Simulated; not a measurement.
# H_Br in KBr: formation energy and charge states

H on a Br site (H_Br) in KBr (Fm3̄m), in a supercell of 54 atoms. The total energies were computed with PBEsol. Formation energies are given with chemical potentials of the pure elements. For Br that is the Br-rich limit. Other conditions shift all charge states alike, by an amount that depends on the compounds of H too. The solid line is the lowest formation energy, dotted lines continue each charge state, and the slope is the charge.

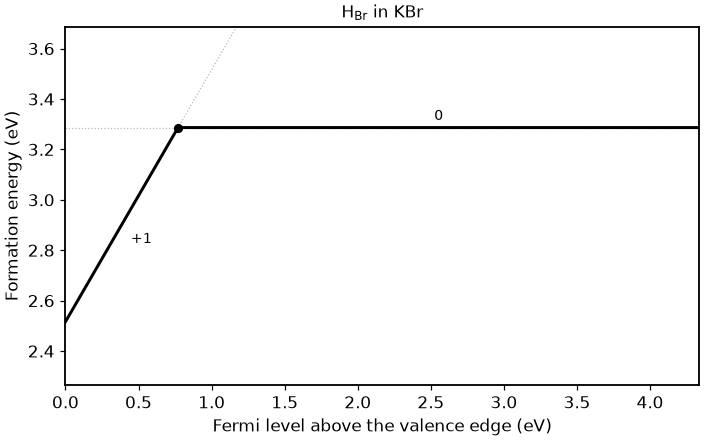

As the Fermi level rises through the gap, the lowest state goes +1 → 0. The transition level is ε(+1/0) = 0.77 eV, counted from the valence edge.

Charge states from +1 to −1 were run. In charge state −1 carriers would sit in a band of the host, so it is left out. The corrections for finite cell size reach 0.19 eV. The gap of 4.34 eV is that of PBEsol, which is as a rule too small; with a hybrid functional levels can move by an eV or more too. H is taken from the pure element. If one of its compounds is more stable under these conditions, the defect costs more, by the same amount in every charge state.

Wall times in the study that this comes from, which may hold more runs than are used here, all on 8 threads of Arm Neoverse N1, shared host:

| run | level | formula | atoms | charge | k-mesh | cutoff | runs | wall time |
| --- | --- | --- | --- | --- | --- | --- | --- | --- |
| relaxation of atoms | PBEsol, spin-polarised | K27HBr26 | 54 | -1 | 1×1×1 | 420 eV | 1 | 2.6 min |
| relaxation of atoms | PBEsol | K27HBr26 | 54 | 0 | 1×1×1 | 420 eV | 1 | 78 s |
| relaxation of atoms | PBEsol, spin-polarised | K27HBr26 | 54 | +1 | 1×1×1 | 420 eV | 1 | 4.4 min |
| SCF and bands | PBEsol | KBr | 2 | 0 | 3×3×3 | 420 eV | 1 | 1.4 s |
| SCF and fields at the nuclei, from a saved state | PBEsol, spin-polarised | K27HBr26 | 54 | -1 | 2×2×2 | 420 eV | 1 | 6.6 min |
| SCF, from a saved state | PBEsol | K27HBr26 | 54 | 0 | 2×2×2 | 420 eV | 3 | 2.4 to 2.7 min each |
| SCF and fields at the nuclei, from a saved state | PBEsol, spin-polarised | K27HBr26 | 54 | +1 | 2×2×2 | 420 eV | 1 | 6 min |
| SCF and bands | PBEsol | KBr | 2 | 0 | 6×6×6 | 420 eV | 1 | 1.8 s |
| place-levels (post-processing) | PBEsol | K27HBr26 | 54 | 0 | – | – | 1 | 0.61 s |

Each time is that of one step. Some steps read the files of earlier runs, which need not all be listed here.
